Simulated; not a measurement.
# ZnSiAs₂ splits light in two

ZnSiAs₂ in the tetragonal space group I4̄2d, a = 5.586 Å and c = 10.914 Å. The response was computed with r²SCAN, for independent particles, on a mesh of 8 × 8 × 8 k-points with the bands interpolated in between.

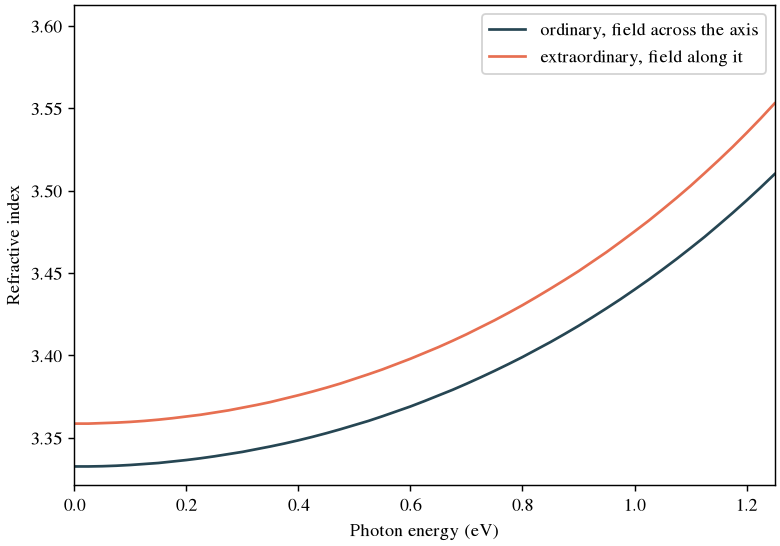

```
photon energy (eV)  ordinary  extraordinary  difference
                 0     3.333          3.359       0.026
                 1     3.440          3.475       0.035
```

In this calculation the crystal is optically positive below the gap: light polarised along the optic axis sees the higher index, and the difference far below the gap is 0.026. At 1.2 eV, just below the smallest vertical gap of 1.41 eV, it is 0.041. Local fields are left out. They act differently on the two directions and can change the difference.

Excitons, which would raise the index near the gap, are left out. r²SCAN as a rule gives too small a gap, and with it too large a refractive index. The run says nothing on whether this crystal structure is the stable one.

Run time: 6.4 min on 4 threads of Arm Neoverse V1, shared host (SCF, optical response and bands, r2SCAN, ZnSiAs2, 8 atoms, k-mesh 6×6×6, cutoff 500 eV, dense mesh 8×8×8).
